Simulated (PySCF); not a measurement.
# Run report: GeH3Br (charge +1), single-point calculation

GeH3Br, charge +1, multiplicity 2, computed with wB97M-V/aug-cc-pVDZ, UKS (PySCF 2.14.0).

The geometry is that of the parent species in another charge or spin state. The geometry comes from this level: PBE0-D4/def2-TZVP.

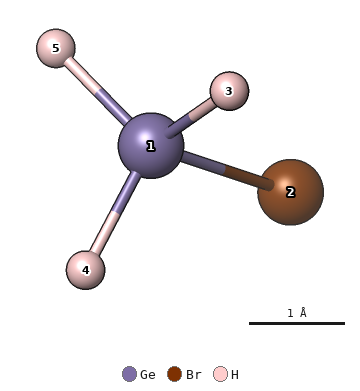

Fig. 1: The structure as given in the input (ball-and-stick view, seen at a tilt; atoms are numbered from 1 in the order of the input). Sticks mark near contacts.

### The input (input.py)
```python
from pyscf import gto, dft

mol = gto.Mole()
mol.atom = '''
Ge     0.262748     0.025870    -0.244058
Br    -2.926146    -0.288164     2.717936
H      0.242282     2.744241    -1.237960
H     -0.325468    -1.882035    -2.339651
H      2.746622    -0.599894     1.103732
'''
mol.max_memory = 1860
mol.verbose = 4
mol.spin = 1
mol.basis = 'aug-cc-pvdz'
mol.unit = 'bohr'
mol.charge = 1
mol.build()

ks = dft.UKS(mol)
ks.xc = 'wb97m-v'
ks.grids.level = 5
ks.conv_tol = 1e-10
ks.nlcgrids.level = 1
ks.kernel()
if not ks.converged:
    ks = ks.newton().run(ks.mo_coeff, ks.mo_occ)

e_final = ks.e_tot
print(f'total energy: {e_final:.8f} hartree')
```

Launched with:
```bash
OMP_NUM_THREADS=1 python input.py
```

### Log
```
PySCF version 2.14.0

[INPUT] num. atoms = 5
[INPUT] num. electrons = 69
[INPUT] charge = 1
[INPUT] spin (= nelec alpha-beta = 2S) = 1
[INPUT] symmetry False subgroup None
[INPUT] Mole.unit = bohr
[INPUT] Symbol           X                Y                Z      unit          X                Y                Z       unit  Magmom
[INPUT]  1 Ge     0.139040253815   0.013689814447  -0.129149931743 AA    0.262748000000   0.025870000000  -0.244058000000 Bohr   0.0
[INPUT]  2 Br    -1.548449779025  -0.152489821808   1.438269791939 AA   -2.926146000000  -0.288164000000   2.717936000000 Bohr   0.0
[INPUT]  3 H      0.128210113016   1.452189798472  -0.655100220031 AA    0.242282000000   2.744241000000  -1.237960000000 Bohr   0.0
[INPUT]  4 H     -0.172230248484  -0.995930032154  -1.238089990706 AA   -0.325468000000  -1.882035000000  -2.339651000000 Bohr   0.0
[INPUT]  5 H      1.453449769412  -0.317450233768   0.584069821363 AA    2.746622000000  -0.599894000000   1.103732000000 Bohr   0.0

nuclear repulsion = 308.239817613679
number of shells = 33
number of NR pGTOs = 205
number of NR cGTOs = 99
basis = aug-cc-pvdz
ecp = {}

******** <class 'pyscf.dft.uks.UKS'> ********
method = UKS
initial guess = minao
damping factor = 0
level_shift factor = 0
DIIS = <class 'pyscf.scf.diis.CDIIS'>
diis_start_cycle = 1
diis_space = 8
diis_damp = 0
SCF conv_tol = 1e-10
SCF conv_tol_grad = None
SCF max_cycles = 50
direct_scf = True
direct_scf_tol = 1e-13
number electrons alpha = 35  beta = 34
XC library pyscf.dft.libxc version 7.0.0
    S. Lehtola, C. Steigemann, M. J.T. Oliveira, and M. A.L. Marques.,  SoftwareX 7, 1–5 (2018)
XC functionals = wb97m-v
radial grids:
    Treutler-Ahlrichs [JCP 102, 346 (1995); DOI:10.1063/1.469408] (M4) radial grids

becke partition: Becke, JCP 88, 2547 (1988); DOI:10.1063/1.454033
pruning grids: <function nwchem_prune>
grids dens level: 5
symmetrized grids: False
atomic radii adjust function: <function treutler_atomic_radii_adjust>
** Following is NLC and NLC Grids **
NLC functional = wb97m-v
radial grids:
    Treutler-Ahlrichs [JCP 102, 346 (1995); DOI:10.1063/1.469408] (M4) radial grids

becke partition: Becke, JCP 88, 2547 (1988); DOI:10.1063/1.454033
pruning grids: <function nwchem_prune>
grids dens level: 1
symmetrized grids: False
atomic radii adjust function: <function treutler_atomic_radii_adjust>
small_rho_cutoff = 0
Set gradient conv threshold to 1e-05
tot grids = 160096
tot grids = 22168
init E= -4650.95606123205
  alpha nocc = 35  HOMO = -0.350684874450467  LUMO = -0.019818506810489

WARN: beta  nocc = 34  HOMO -0.35068670318274 >= LUMO -0.350684874450467

WARN: HOMO -0.350684874450467 >= LUMO -0.350684874450467

cycle= 1 E= -4652.18866858159  delta_E= -1.23  |g|= 0.27  |ddm|= 1.19
  alpha nocc = 35  HOMO = -0.637172830827719  LUMO = -0.232779951489133
  beta  nocc = 34  HOMO = -0.629683775697075  LUMO = -0.460355175599154
  HOMO = -0.629683775697  LUMO = -0.460355175599  gap/eV = 4.60767
cycle= 2 E= -4652.23770283852  delta_E= -0.049  |g|= 0.196  |ddm|= 0.539
  alpha nocc = 35  HOMO = -0.650973655985667  LUMO = -0.189096118079045
  beta  nocc = 34  HOMO = -0.640985644761694  LUMO = -0.436392907556839
  HOMO = -0.640985644762  LUMO = -0.436392907557  gap/eV = 5.56725
cycle= 3 E= -4652.26202020437  delta_E= -0.0243  |g|= 0.0343  |ddm|= 0.25
  alpha nocc = 35  HOMO = -0.639513278856693  LUMO = -0.17691843045354
  beta  nocc = 34  HOMO = -0.628958424830334  LUMO = -0.411031764143368
  HOMO = -0.62895842483  LUMO = -0.411031764143  gap/eV = 5.93009
cycle= 4 E= -4652.26480251961  delta_E= -0.00278  |g|= 0.0247  |ddm|= 0.0798
  alpha nocc = 35  HOMO = -0.640982136288051  LUMO = -0.175515071315923
  beta  nocc = 34  HOMO = -0.630815931670003  LUMO = -0.405453158394912
  HOMO = -0.63081593167  LUMO = -0.405453158395  gap/eV = 6.13243
cycle= 5 E= -4652.26665008794  delta_E= -0.00185  |g|= 0.0139  |ddm|= 0.0657
  alpha nocc = 35  HOMO = -0.641437488625537  LUMO = -0.17550317867424
  beta  nocc = 34  HOMO = -0.632275928875346  LUMO = -0.399894760993269
  HOMO = -0.632275928875  LUMO = -0.399894760993  gap/eV = 6.32341
cycle= 6 E= -4652.26809283684  delta_E= -0.00144  |g|= 0.00627  |ddm|= 0.0883
  alpha nocc = 35  HOMO = -0.641318997861457  LUMO = -0.175710314399901
  beta  nocc = 34  HOMO = -0.633275577972765  LUMO = -0.399705029964643
  HOMO = -0.633275577973  LUMO = -0.399705029965  gap/eV = 6.35578
cycle= 7 E= -4652.26838455733  delta_E= -0.000292  |g|= 0.00185  |ddm|= 0.0527
  alpha nocc = 35  HOMO = -0.641023796348595  LUMO = -0.175539163108246
  beta  nocc = 34  HOMO = -0.633048915378294  LUMO = -0.400668527170161
  HOMO = -0.633048915378  LUMO = -0.40066852717  gap/eV = 6.32339
cycle= 8 E= -4652.26839389846  delta_E= -9.34e-06  |g|= 0.000984  |ddm|= 0.00593
  alpha nocc = 35  HOMO = -0.640996420753918  LUMO = -0.175513326820852
  beta  nocc = 34  HOMO = -0.633165739379637  LUMO = -0.400261439834154
  HOMO = -0.63316573938  LUMO = -0.400261439834  gap/eV = 6.33765
cycle= 9 E= -4652.26839599867  delta_E= -2.1e-06  |g|= 0.000197  |ddm|= 0.00485
  alpha nocc = 35  HOMO = -0.640992100277451  LUMO = -0.17549203572242
  beta  nocc = 34  HOMO = -0.633142557305814  LUMO = -0.400283213287109
  HOMO = -0.633142557306  LUMO = -0.400283213287  gap/eV = 6.33643
cycle= 10 E= -4652.2683961006  delta_E= -1.02e-07  |g|= 3.97e-05  |ddm|= 0.000914
  alpha nocc = 35  HOMO = -0.640999472550386  LUMO = -0.175498705202578
  beta  nocc = 34  HOMO = -0.633148851424525  LUMO = -0.400282906559545
  HOMO = -0.633148851425  LUMO = -0.40028290656  gap/eV = 6.33661
cycle= 11 E= -4652.26839610477  delta_E= -4.17e-09  |g|= 1.89e-05  |ddm|= 0.000138
  alpha nocc = 35  HOMO = -0.640997696204588  LUMO = -0.175496595539169
  beta  nocc = 34  HOMO = -0.633147996380054  LUMO = -0.40027732388871
  HOMO = -0.63314799638  LUMO = -0.400277323889  gap/eV = 6.33673
cycle= 12 E= -4652.26839610591  delta_E= -1.14e-09  |g|= 1.15e-05  |ddm|= 6.33e-05
  alpha nocc = 35  HOMO = -0.640998582188597  LUMO = -0.175497384327045
  beta  nocc = 34  HOMO = -0.633147835000119  LUMO = -0.4002816164636
  HOMO = -0.633147835  LUMO = -0.400281616464  gap/eV = 6.33661
cycle= 13 E= -4652.26839610672  delta_E= -8.07e-10  |g|= 7.44e-06  |ddm|= 5.37e-05
  alpha nocc = 35  HOMO = -0.640998223024061  LUMO = -0.175497152495601
  beta  nocc = 34  HOMO = -0.633147342658106  LUMO = -0.400280353023274
  HOMO = -0.633147342658  LUMO = -0.400280353023  gap/eV = 6.33663
cycle= 14 E= -4652.26839610732  delta_E= -6e-10  |g|= 3.3e-06  |ddm|= 5.75e-05
  alpha nocc = 35  HOMO = -0.64099817878671  LUMO = -0.175497231657881
  beta  nocc = 34  HOMO = -0.633147433502601  LUMO = -0.400279937364227
  HOMO = -0.633147433503  LUMO = -0.400279937364  gap/eV = 6.33665
cycle= 15 E= -4652.26839610743  delta_E= -1.09e-10  |g|= 1.35e-06  |ddm|= 3.12e-05
  alpha nocc = 35  HOMO = -0.640998039333802  LUMO = -0.175497136379789
  beta  nocc = 34  HOMO = -0.633147493320647  LUMO = -0.400279771867865
  HOMO = -0.633147493321  LUMO = -0.400279771868  gap/eV = 6.33665
cycle= 16 E= -4652.2683961074  delta_E= 3.09e-11  |g|= 6.66e-07  |ddm|= 9.78e-06
  alpha nocc = 35  HOMO = -0.64099803726723  LUMO = -0.175497203664999
  beta  nocc = 34  HOMO = -0.633147579631005  LUMO = -0.40027992038173
  HOMO = -0.633147579631  LUMO = -0.400279920382  gap/eV = 6.33665
```

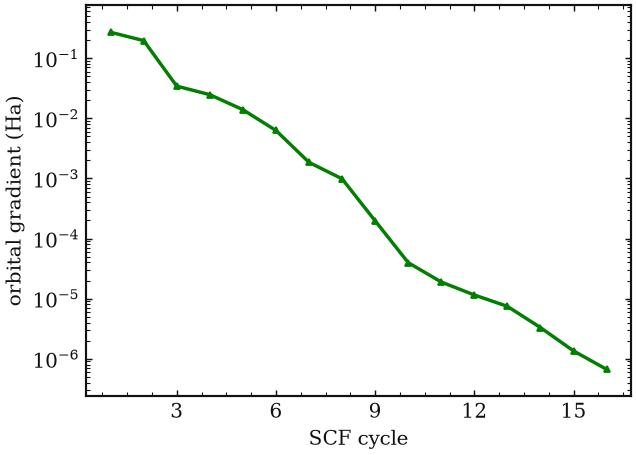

Fig. 2: Convergence of the self-consistent field: orbital gradient against the SCF cycle. The residual falls at every step.

```
Extra cycle  E= -4652.26839610745  delta_E= -5.09e-11  |g|= 5.18e-07  |ddm|= 1.9e-06
converged SCF energy = -4652.26839610745  <S^2> = 0.75363484  2S+1 = 2.0036315
total energy: -4652.26839611 hartree
```

### Key numbers

```json
{"quantity": "outcome", "value": "converged"}
{"quantity": "total energy", "value": "−4652.268396 hartree"}
{"quantity": "basis functions", "value": "99"}
{"quantity": "⟨S²⟩", "value": "0.754"}
{"quantity": "hardware", "value": "1 thread of Arm Neoverse V1, 24 GiB of memory available, shared host"}
{"quantity": "wall time", "value": "2.5 min"}
{"quantity": "peak memory", "value": "0.55 GiB"}
```

### Notes

Also noted for this run: dipole of an ion depends on the origin; the logged alpha LUMO, the gap or both are in doubt.
